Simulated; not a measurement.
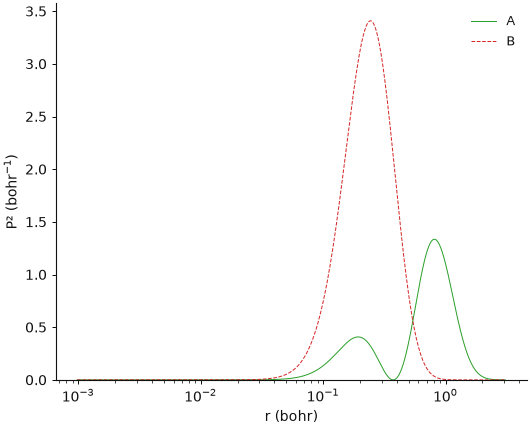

System: the antimony ion Sb⁸⁺, configuration [Ar] 3d10 4s1 4p6 4d8 (high spin). All numbers are computed, not measured: scalar-relativistic Kohn-Sham, LDA (Slater exchange, Perdew-Wang correlation), spin-polarised, spherical densities, finite nucleus (the in-house radial solver).

```
Z 51
configuration [Ar] 3d10 4s1 4p6 4d8
relativity scalar-relativistic
functional lda,pw
spin polarised
nucleus finite rms 4.6802 fm
c 137.035999084
```

The plot shows the radial probability densities P² of 4d up and 3d up.

Question: Which curve belongs to which orbital?

Answer: A is 4d up; B is 3d up. 3d up: outer maximum at 0.244 bohr, ⟨r⟩ = 0.305 bohr, 0 nodes, eigenvalue −652.5 eV; 4d up: outer maximum at 0.811 bohr, ⟨r⟩ = 0.921 bohr, 1 node, eigenvalue −156.9 eV.

Cost: the run behind this took 0.15 s of wall time on one thread (processor not recorded).
